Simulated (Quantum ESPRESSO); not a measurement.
# Angle-resolved view of monolayer T-MgBr2, strain -4 %, part 2 of 2

How far below the vacuum do the levels of monolayer T-MgBr2, strain -4 % lie, and where along the normal do they sit?

Quantum ESPRESSO 7.5; DFT, PBEsol, plane waves, ultrasoft GBRV pseudopotentials, scalar-relativistic.

So far: The structure; Self-consistent run; Planar potential and vacuum level.

## Step 4: Bands by layer

The bands are solved at chosen points on the fixed potential, and their plane-wave coefficients give each state's share by layer.

bands.in reads:

```
&control
  calculation = 'bands'
  prefix = 'pes'
  outdir = './tmp'
  pseudo_dir = './pp'
  verbosity = 'high'
/
&system
  ibrav = 0
  nat = 3
  ntyp = 2
  ecutwfc = 40.0
  ecutrho = 200.0
  occupations = 'smearing'
  nbnd = 20
  smearing = 'fd'
  degauss = 0.00147
/
&electrons
  conv_thr = 1.8e-08
  mixing_beta = 0.3
  electron_maxstep = 120
  mixing_mode = 'local-TF'
  diago_full_acc = .true.
/
ATOMIC_SPECIES
Br 79.9040 br_pbesol_v1.4.uspp.F.UPF
Mg 24.3050 mg_pbesol_v1.4.uspp.F.UPF
CELL_PARAMETERS angstrom
 3.657599840 0.000000000 0.000000000
 -1.828799920 3.167572900 0.000000000
 0.000000000 0.000000000 18.129998190
ATOMIC_POSITIONS crystal
Br 0.333333330 0.666666670 0.585877030
Mg 0.000000000 0.000000000 0.500000000
Br 0.666666670 0.333333330 0.414122970
K_POINTS crystal
48
 0.33333333 0.33333333 0.00000000 1
 0.31666667 0.31666667 0.00000000 1
 0.30000000 0.30000000 0.00000000 1
 0.28333333 0.28333333 0.00000000 1
 0.26666667 0.26666667 0.00000000 1
 0.25000000 0.25000000 0.00000000 1
 ! [... 40 more points ...]
 0.36666667 0.26666667 0.00000000 1
 0.35000000 0.30000000 0.00000000 1
```

Started as:

```bash
OMP_NUM_THREADS=1 mpirun -n 8 pw.x -nk 8 -in bands.in > bands.out
```

The log of the run:

```text
[banner, memory and clock lines left out]
Program PWSCF v.7.5 starts

          URL

     Atomic positions and unit cell read from directory:
     ./tmp/pes.save/

     Message from routine setup:
     using ibrav=0 with symmetry is DISCOURAGED, use correct ibrav instead

     G-vector sticks info

     bravais-lattice index     =            0
     lattice parameter (alat)  =       6.9119  a.u.
     unit-cell volume          =    1417.4808 (a.u.)^3
     number of atoms/cell      =            3
     number of atomic types    =            2
     number of electrons       =        24.00
     number of Kohn-Sham states=           20
     kinetic-energy cutoff     =      40.0000  Ry
     charge density cutoff     =     200.0000  Ry
     Exchange-correlation= SLA  PW   PSX  PSC
                           (   1   4  10   8   0   0   0)

     celldm(1)=   6.911862  celldm(2)=   0.000000  celldm(3)=   0.000000
     celldm(4)=   0.000000  celldm(5)=   0.000000  celldm(6)=   0.000000

     crystal axes: (cart. coord. in units of alat)
               a(1) = (   1.000000   0.000000   0.000000 )
               a(2) = (  -0.500000   0.866025   0.000000 )
               a(3) = (   0.000000   0.000000   4.956802 )

     reciprocal axes: (cart. coord. in units 2 pi/alat)
               b(1) = (  1.000000  0.577351 -0.000000 )
               b(2) = (  0.000000  1.154701  0.000000 )
               b(3) = (  0.000000 -0.000000  0.201743 )

     PseudoPot. # 1 for Br read from file:
     ./pp/br_pbesol_v1.4.uspp.F.UPF
     Pseudo is Ultrasoft + core correction, Zval =  7.0
     Generated by new atomic code, or converted to UPF format
     Using radial grid of  879 points,  6 beta functions with:
                l(1) =   0
                l(2) =   0
                l(3) =   1
                l(4) =   1
                l(5) =   2
                l(6) =   2
     Q(r) pseudized with  8 coefficients,  rinner =    1.200   1.200   1.200
                                                       1.200   1.200

     PseudoPot. # 2 for Mg read from file:
     ./pp/mg_pbesol_v1.4.uspp.F.UPF
     Pseudo is Ultrasoft, Zval = 10.0
     Generated by new atomic code, or converted to UPF format
     Using radial grid of  821 points,  7 beta functions with:
                l(1) =   0
                l(2) =   0
                l(3) =   0
                l(4) =   1
                l(5) =   1
                l(6) =   2
                l(7) =   2
     Q(r) pseudized with  8 coefficients,  rinner =    1.200   1.200   1.200
                                                       1.200   1.200

     atomic species   valence    mass     pseudopotential
     Br                7.00    79.90400     Br( 1.00)
     Mg               10.00    24.30500     Mg( 1.00)

     12 Sym. Ops., with inversion, found

                                    s                        frac. trans.

      isym =  1     identity

 cryst.   s( 1) = (     1          0          0      )
                  (     0          1          0      )
                  (     0          0          1      )

 cart.    s( 1) = (  1.0000000 -0.0000000  0.0000000 )
                  (  0.0000000  1.0000000  0.0000000 )
                  (  0.0000000  0.0000000  1.0000000 )

      isym =  2     180 deg rotation - cart. axis [1,0,0]

 cryst.   s( 2) = (     1          0          0      )
                  (    -1         -1          0      )
                  (     0          0         -1      )

 cart.    s( 2) = (  1.0000000  0.0000000  0.0000000 )
                  (  0.0000000 -1.0000000  0.0000000 )
                  (  0.0000000  0.0000000 -1.0000000 )

      isym =  3     120 deg rotation - cryst. axis [0,0,1]

 cryst.   s( 3) = (     0          1          0      )
                  (    -1         -1          0      )
                  (     0          0          1      )

 cart.    s( 3) = ( -0.5000000 -0.8660258  0.0000000 )
                  (  0.8660250 -0.5000000  0.0000000 )
                  (  0.0000000  0.0000000  1.0000000 )

      isym =  4     120 deg rotation - cryst. axis [0,0,-1]

 cryst.   s( 4) = (    -1         -1          0      )
                  (     1          0          0      )
                  (     0          0          1      )

 cart.    s( 4) = ( -0.5000000  0.8660258  0.0000000 )
                  ( -0.8660250 -0.5000000  0.0000000 )
                  (  0.0000000  0.0000000  1.0000000 )

      isym =  5     180 deg rotation - cryst. axis [0,1,0]

 cryst.   s( 5) = (    -1         -1          0      )
[...]
cart.    s( 5) = ( -0.5000000 -0.8660258  0.0000000 )
[...]
isym =  6     180 deg rotation - cryst. axis [1,1,0]

 cryst.   s( 6) = (     0          1          0      )
[...]
cart.    s( 6) = ( -0.5000000  0.8660258  0.0000000 )
[...]
isym =  7     inversion

 cryst.   s( 7) = (    -1          0          0      )
[...]
cart.    s( 7) = ( -1.0000000  0.0000000  0.0000000 )
[...]
isym =  8     inv. 180 deg rotation - cart. axis [1,0,0]

 cryst.   s( 8) = (    -1          0          0      )
[...]
cart.    s( 8) = ( -1.0000000 -0.0000000  0.0000000 )
[...]
isym =  9     inv. 120 deg rotation - cryst. axis [0,0,1]

 cryst.   s( 9) = (     0         -1          0      )
[...]
cart.    s( 9) = (  0.5000000  0.8660258  0.0000000 )
[...]
isym = 10     inv. 120 deg rotation - cryst. axis [0,0,-1]

 cryst.   s(10) = (     1          1          0      )
[...]
cart.    s(10) = (  0.5000000 -0.8660258  0.0000000 )
[...]
isym = 11     inv. 180 deg rotation - cryst. axis [0,1,0]

 cryst.   s(11) = (     1          1          0      )
                  (     0         -1          0      )
                  (     0          0          1      )

 cart.    s(11) = (  0.5000000  0.8660258  0.0000000 )
                  (  0.8660250 -0.5000000  0.0000000 )
                  (  0.0000000  0.0000000  1.0000000 )

      isym = 12     inv. 180 deg rotation - cryst. axis [1,1,0]

 cryst.   s(12) = (     0         -1          0      )
                  (    -1          0          0      )
                  (     0          0          1      )

 cart.    s(12) = (  0.5000000 -0.8660258  0.0000000 )
                  ( -0.8660250 -0.5000000  0.0000000 )
                  (  0.0000000  0.0000000  1.0000000 )

   Cartesian axes

     site n.     atom                  positions (alat units)
         1        Br     tau(   1) = (  -0.0000000   0.5773500   2.9040764  )
[...]
k(    4) = (   0.2833333   0.4907480   0.0000000), wk =   0.0416667
        k(    5) = (   0.2666667   0.4618804   0.0000000), wk =   0.0416667
        k(    6) = (   0.2500000   0.4330129   0.0000000), wk =   0.0416667
        k(    7) = (   0.2333333   0.4041454   0.0000000), wk =   0.0416667
        k(    8) = (   0.2166667   0.3752779   0.0000000), wk =   0.0416667
        k(    9) = (   0.2000000   0.3464103   0.0000000), wk =   0.0416667
        k(   10) = (   0.1833333   0.3175428   0.0000000), wk =   0.0416667
        k(   11) = (   0.1666667   0.2886753   0.0000000), wk =   0.0416667
        k(   12) = (   0.1500000   0.2598077   0.0000000), wk =   0.0416667
        k(   13) = (   0.1333333   0.2309402   0.0000000), wk =   0.0416667
        k(   14) = (   0.1166667   0.2020727   0.0000000), wk =   0.0416667
        k(   15) = (   0.1000000   0.1732052   0.0000000), wk =   0.0416667
        k(   16) = (   0.0833333   0.1443376   0.0000000), wk =   0.0416667
[...]
cryst. coord.
[...]
k(   41) = (   0.4666667   0.0666667   0.0000000), wk =   0.0416667
        k(   42) = (   0.4500000   0.1000000   0.0000000), wk =   0.0416667
        k(   43) = (   0.4333333   0.1333333   0.0000000), wk =   0.0416667
        k(   44) = (   0.4166667   0.1666667   0.0000000), wk =   0.0416667
        k(   45) = (   0.4000000   0.2000000   0.0000000), wk =   0.0416667
        k(   46) = (   0.3833333   0.2333333   0.0000000), wk =   0.0416667
        k(   47) = (   0.3666667   0.2666667   0.0000000), wk =   0.0416667
        k(   48) = (   0.3500000   0.3000000   0.0000000), wk =   0.0416667

     Dense  grid:    67703 G-vectors     FFT dimensions: (  32,  32, 160)

     Smooth grid:    48329 G-vectors     FFT dimensions: (  27,  27, 144)

     Dynamical RAM for                 wfc:       1.85 MB

     Dynamical RAM for     wfc (w. buffer):       1.85 MB

     Dynamical RAM for           str. fact:       2.07 MB

     Dynamical RAM for           local pot:       0.00 MB

     Dynamical RAM for          nlocal pot:       5.08 MB

     Dynamical RAM for                qrad:       3.03 MB

     Dynamical RAM for          rho,v,vnew:       6.85 MB

     Dynamical RAM for           G-vectors:       4.24 MB

     Dynamical RAM for          h,s,v(r/c):       0.07 MB

     Dynamical RAM for          <psi|beta>:       0.02 MB

     Dynamical RAM for                 psi:       3.70 MB

     Dynamical RAM for                hpsi:       3.70 MB

     Dynamical RAM for                spsi:       3.70 MB

     Dynamical RAM for      wfcinit/wfcrot:       3.71 MB

     Dynamical RAM for           addusdens:      27.63 MB

     The potential is recalculated from file :
     ./tmp/pes.save/charge-density

     negative rho (up, down):  8.029E-05 0.000E+00
     Starting wfcs are   13 randomized atomic wfcs +    7 random wfcs

     Band Structure Calculation
     Davidson diagonalization with overlap

     Computing kpt #:     1  of     6 on this pool

     Computing kpt #:     2  of     6 on this pool

     Computing kpt #:     3  of     6 on this pool

     Computing kpt #:     4  of     6 on this pool

     Computing kpt #:     5  of     6 on this pool

     Computing kpt #:     6  of     6 on this pool
     c_bands:  2 eigenvalues not converged

     ethr =  7.50E-11,  avg # of iterations =103.8

     End of band structure calculation

          k = 0.3333 0.5774 0.0000 (  6033 PWs)   bands (ev):

   -77.2341 -44.2010 -44.2010 -44.1873 -16.5574 -16.5574  -6.6632  -6.1839
    -6.1839  -5.6391  -4.4508  -4.4508   2.8888   4.2075   4.2075   6.5845
     6.7122   6.8280   6.8280   7.2574

          k = 0.3167 0.5485 0.0000 (  6053 PWs)   bands (ev):

   -77.2341 -44.2012 -44.2007 -44.1873 -16.5751 -16.5454  -6.6930  -6.2058
    -6.1393  -5.5953  -4.5042  -4.3991   2.8860   4.1594   4.2566   6.4855
     6.6775   6.7754   6.8111   7.2772

          k = 0.3000 0.5196 0.0000 (  6069 PWs)   bands (ev):

   -77.2341 -44.2014 -44.2003 -44.1873 -16.6006 -16.5384  -6.7480  -6.2542
    -6.0317  -5.4873  -4.5629  -4.3460   2.8868   4.0898   4.3245   6.3237
     6.5358   6.5978   6.8309   7.2424

          k = 0.2833 0.4907 0.0000 (  6057 PWs)   bands (ev):

   -77.2341 -44.2016 -44.2000 -44.1874 -16.6341 -16.5371  -6.7923  -6.2959
    -5.9009  -5.3460  -4.6217  -4.2943   2.9014   4.0121   4.3891   6.1397
     6.3555   6.3818   6.8378   7.1171

          k = 0.2667 0.4619 0.0000 (  6083 PWs)   bands (ev):

   -77.2341 -44.2016 -44.1997 -44.1874 -16.6758 -16.5422  -6.8126  -6.3142
    -5.7674  -5.1879  -4.6724  -4.2463   2.9349   3.9382   4.4290   5.9047
     6.1744   6.2350   6.7331   6.9380

          k = 0.2500 0.4330 0.0000 (  6077 PWs)   bands (ev):

   -77.2341 -44.2016 -44.1994 -44.1874 -16.7253 -16.5539  -6.8062  -6.3017
    -5.6461  -5.0214  -4.7030  -4.2034   2.9876   3.8763   4.4262   5.6481
     6.0000   6.1521   6.5398   6.7051

          k = 0.2333 0.4041 0.0000 (  6079 PWs)   bands (ev):

   -77.2341 -44.2015 -44.1991 -44.1875 -16.7817 -16.5721  -6.7756  -6.2551
    -5.5493  -4.8524  -4.6989  -4.1661   3.0565   3.8315   4.3697   5.4170
     5.8275   6.0531   6.3416   6.4388

          k = 0.2167 0.3753 0.0000 (  6073 PWs)   bands (ev):

   -77.2341 -44.2013 -44.1988 -44.1876 -16.8439 -16.5964  -6.7277  -6.1738
    -5.4809  -4.6862  -4.6508  -4.1336   3.1351   3.8055   4.2584   5.2327
     5.6476   5.8820   6.1489   6.2014

          k = 0.2000 0.3464 0.0000 (  6065 PWs)   bands (ev):

[...]
5.4588   5.6960   5.8824   6.1027

          k = 0.1833 0.3175 0.0000 (  6051 PWs)   bands (ev):

[...]
5.2684   5.5624   5.6247   6.0673

          k = 0.1667 0.2887 0.0000 (  6049 PWs)   bands (ev):

[...]
5.0749   5.4029   5.5046   6.0779

          k = 0.1500 0.2598 0.0000 (  6049 PWs)   bands (ev):

[...]
4.8577   5.2550   5.4944   6.1197

          k = 0.1333 0.2309 0.0000 (  6033 PWs)   bands (ev):

[...]
4.6082   5.2010   5.4814   6.0776

          k = 0.1167 0.2021 0.0000 (  6027 PWs)   bands (ev):

[...]
4.4611   5.2267   5.4384   6.0850

          k = 0.1000 0.1732 0.0000 (  6023 PWs)   bands (ev):

[...]
4.4857   5.3057   5.3900   6.1323

          k = 0.0833 0.1443 0.0000 (  6017 PWs)   bands (ev):

[...]
4.5343   5.3834   5.4049   6.1823

[...]
k = 0.4667 0.3464 0.0000 (  6059 PWs)   bands (ev):

[...]
5.9145   6.7249   6.7590   7.2221

          k = 0.4500 0.3753 0.0000 (  6071 PWs)   bands (ev):

[...]
5.6588   6.7973   6.8155   7.3199

          k = 0.4333 0.4041 0.0000 (  6065 PWs)   bands (ev):

[...]
5.4228   6.8676   6.8907   7.2990

          k = 0.4167 0.4330 0.0000 (  6087 PWs)   bands (ev):

[...]
5.3871   6.9352   6.9738   7.2575

          k = 0.4000 0.4619 0.0000 (  6075 PWs)   bands (ev):

   -77.2341 -44.2020 -44.1996 -44.1874 -16.6321 -16.5445  -6.9709  -6.4698
    -5.5762  -5.2155  -4.5221  -4.3260   2.7003   4.0023   4.2880   5.3185
     5.6886   6.9900   7.0178   7.2305

          k = 0.3833 0.4907 0.0000 (  6069 PWs)   bands (ev):

   -77.2341 -44.2018 -44.1999 -44.1874 -16.6118 -16.5414  -6.8774  -6.3823
    -5.7915  -5.3440  -4.5450  -4.3432   2.7891   4.1208   4.2856   5.6181
     6.0277   6.9564   7.0119   7.2797

          k = 0.3667 0.5196 0.0000 (  6065 PWs)   bands (ev):

   -77.2341 -44.2015 -44.2003 -44.1873 -16.5918 -16.5417  -6.7813  -6.2933
    -5.9817  -5.4820  -4.5316  -4.3695   2.8497   4.1939   4.2287   6.0312
     6.3641   6.8602   6.9797   7.3223

          k = 0.3500 0.5485 0.0000 (  6063 PWs)   bands (ev):

   -77.2341 -44.2012 -44.2006 -44.1873 -16.5733 -16.5466  -6.6985  -6.2179
    -6.1250  -5.5940  -4.4970  -4.4055   2.8810   4.1958   4.2217   6.4125
     6.6351   6.7974   6.8952   7.2938

     XML data file, pseudopotentials, collected wavefunctions

                                        0.00s GPU  (     619 calls)
```

The job ended after 17 s (8 MPI ranks of AMD EPYC 7B13 (Zen 3), shared host; 2.3 min of CPU time).

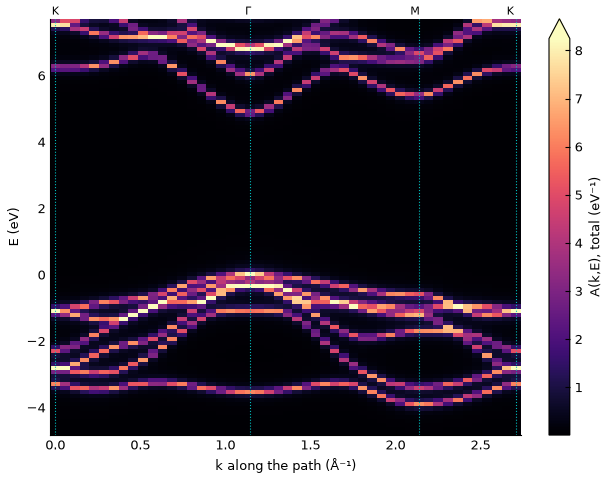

A(k,E), total over k along the path and E. Zero: valence-band maximum.

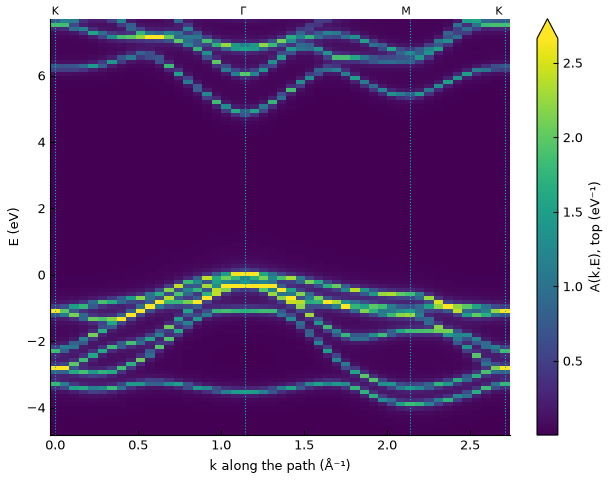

A(k,E), top over k along the path and E. Zero: valence-band maximum.

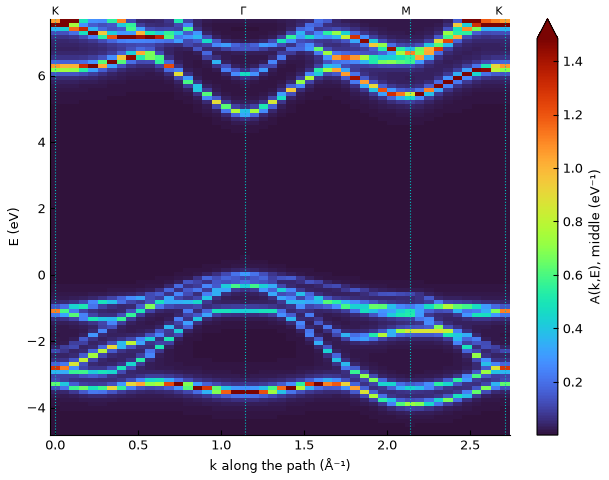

A(k,E), middle over k along the path and E. Zero: valence-band maximum.

Peaks of A(k,E) at the labelled points: for each region the eleven nearest the zero at most, each over 6 % of that point's highest, and the highest may be left out; weight and spread sum the levels within three half widths or 0.3 eV, so near peaks share levels. Peaks of the spectral function, the first 40 of 66 rows:

| point | weight on | E (eV) | A (1/eV) | weight near the peak | rms spread of levels (eV) |
| --- | --- | --- | --- | --- | --- |
| K | total | -3.31 | 6.518 | 1 | 0 |
| K | total | -2.83 | 12.86 | 2 | 0 |
| K | total | -2.29 | 6.433 | 1 | 0 |
| K | total | -1.09 | 12.57 | 2 | 0 |
| K | total | 6.25 | 6.283 | 1 | 0 |
| K | total | 7.57 | 12.45 | 2 | 0 |
| K | top | -3.31 | 1.905 | 0.292 | 0 |
| K | top | -2.83 | 3.796 | 0.59 | 0 |
| K | top | -2.29 | 2.333 | 0.364 | 0 |
| K | top | -1.09 | 3.903 | 0.621 | 0 |
| K | top | 6.25 | 1.431 | 0.228 | 0 |
| K | top | 7.57 | 2.934 | 0.471 | 0 |
| K | middle | -3.31 | 0.672 | 0.103 | 0 |
| K | middle | -2.83 | 1.632 | 0.255 | 0 |
| K | middle | -1.09 | 1.191 | 0.189 | 0 |
| K | middle | 6.25 | 2.114 | 0.337 | 0 |
| K | middle | 7.57 | 3.932 | 0.632 | 0 |
| Γ | total | -3.53 | 6.371 | 1 | 0 |
| Γ | total | -1.07 | 6.367 | 1 | 0 |
| Γ | total | -0.31 | 12.99 | 2 | 0 |
| Γ | total | -0.01 | 12.81 | 4 | 0.152 |
| Γ | total | 4.89 | 6.3 | 1 | 0 |
| Γ | total | 6.05 | 6.434 | 1 | 0 |
| Γ | total | 6.79 | 8.107 | 2 | 0.042 |
| Γ | total | 6.85 | 8.158 | 2 | 0.042 |
| Γ | top | -3.53 | 1.588 | 0.249 | 0 |
| Γ | top | -1.07 | 1.89 | 0.296 | 0 |
| Γ | top | -0.31 | 4.487 | 0.69 | 0 |
| Γ | top | -0.01 | 4.669 | 1.42 | 0.152 |
| Γ | top | 4.89 | 1.831 | 0.291 | 0 |
| Γ | top | 6.05 | 1.977 | 0.308 | 0 |
| Γ | top | 6.85 | 2.236 | 0.461 | 0.039 |
| Γ | middle | -3.53 | 1.659 | 0.261 | 0 |
| Γ | middle | -1.07 | 0.472 | 0.075 | 0 |
| Γ | middle | -0.31 | 0.664 | 0.103 | 0 |
| Γ | middle | -0.01 | 0.363 | 0.158 | 0.144 |
| Γ | middle | 4.89 | 0.873 | 0.139 | 0 |
| Γ | middle | 6.05 | 0.467 | 0.073 | 0 |
| Γ | middle | 6.85 | 0.248 | 0.047 | 0.035 |
| M | total | -3.91 | 6.304 | 1 | 0 |

States with weight above 0.08 nearest the zero at K of the zone, within the window kept, -3.9 to 7.7 eV (levels that the program groups as degenerate share a row):

| E (eV) | weight, total | weight, top | weight, middle |
| --- | --- | --- | --- |
| -3.31 | 1.00 | 0.29 | 0.10 |
| -2.83 | 2.00 | 0.59 | 0.26 |
| -2.28 | 1.00 | 0.36 | 0.02 |
| -1.09 | 2.00 | 0.62 | 0.19 |
| 6.25 | 1.00 | 0.23 | 0.34 |
| 7.57 | 2.00 | 0.47 | 0.63 |

States with weight above 0.08 nearest the zero at Γ of the zone, within the window kept, -3.9 to 7.7 eV (levels that the program groups as degenerate share a row):

| E (eV) | weight, total | weight, top | weight, middle |
| --- | --- | --- | --- |
| -3.53 | 1.00 | 0.25 | 0.26 |
| -1.06 | 1.00 | 0.30 | 0.07 |
| -0.30 | 2.00 | 0.69 | 0.10 |
| 0.00 | 2.00 | 0.73 | 0.06 |
| 4.89 | 1.00 | 0.29 | 0.14 |
| 6.05 | 1.00 | 0.31 | 0.07 |
| 6.78 | 1.00 | 0.14 | 0.01 |
| 6.86 | 1.00 | 0.32 | 0.04 |

States with weight above 0.08 nearest the zero at M of the zone, within the window kept, -3.9 to 7.7 eV (levels that the program groups as degenerate share a row):

| E (eV) | weight, total | weight, top | weight, middle |
| --- | --- | --- | --- |
| -3.90 | 1.00 | 0.29 | 0.12 |
| -3.38 | 1.00 | 0.32 | 0.10 |
| -1.70 | 1.00 | 0.29 | 0.14 |
| -1.20 | 1.00 | 0.33 | 0.07 |
| -1.04 | 1.00 | 0.29 | 0.11 |
| -0.61 | 1.00 | 0.37 | 0.02 |
| 5.39 | 1.00 | 0.23 | 0.24 |
| 6.48 | 1.00 | 0.26 | 0.18 |
| 6.70 | 1.00 | 0.25 | 0.23 |

## Step 5: What came out

* ionisation potential: 7.02 eV
* electron affinity (Kohn–Sham): 2.13 eV

**Reading.** The valence top of monolayer T-MgBr2, strain -4 % lies 7.02 eV below the vacuum and the lowest empty level 2.13 eV. The gap on the path is direct at Γ. The strain counts from the parent's lattice, not from this functional's own. The affinity uses the Kohn–Sham gap, which is too small, so the true affinity is lower and the true ionisation potential usually higher.

[Logs are printed without paths, hosts, clocks, repeated set-up lines and the standing remarks that a program may print on its own settings, such as how far it seeks lower states.]

[Hosts, paths, dates, database ids (printed as entryN), source tags and the programs' standing remarks are cut or masked in the printed files.]

[Maps of the electrostatic potential energy from the unnamed code leave out the sawtooth potential of an applied field or a dipole correction, so their vacuum need not be flat; work functions include it.]
